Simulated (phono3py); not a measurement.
# Lattice thermal conductivity of ZnSe from first principles

Stilleite (ZnSe, space group F4̄3m, No. 216), a = 5.567 Å. LDA force constants from the unnamed code, conductivity by phono3py; third-order terms from a 3 × 3 × 3 supercell, between atoms up to 4.8 Å apart, 19 × 19 × 19 phonon wavevectors.

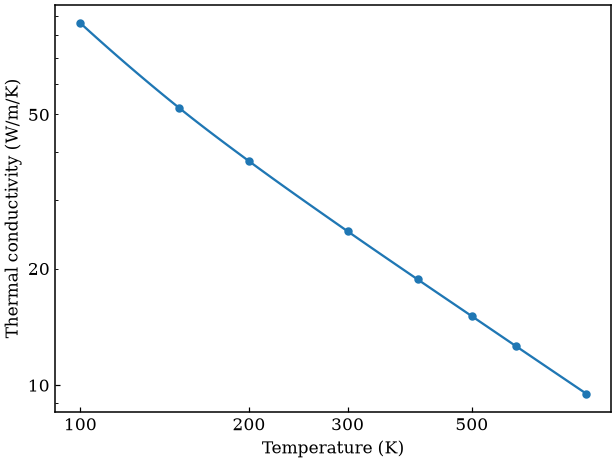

At 300 K the lattice conducts 25 W/m/K. From 300 K up the conductivity falls as T to the power −0.98, close to the 1/T that scattering between three phonons gives. Three-phonon scattering and scattering by natural isotopes are included in the relaxation-time approximation, which counts normal processes as resistive and so tends to lie low. Four-phonon processes, which would lower the values, aren't included, nor are surfaces and defects, which limit real samples at low temperature.

Values given without a source come from calculations.

The run (phono3py, three-phonon scattering from given force constants, LDA, ZnSe, 2 atoms in the unit cell, supercell 6×6×6, third-order supercell 3×3×3, dense mesh 19×19×19) took 26 s on 8 threads of Arm Neoverse V2, shared host. The earlier runs whose files it reads are not counted.
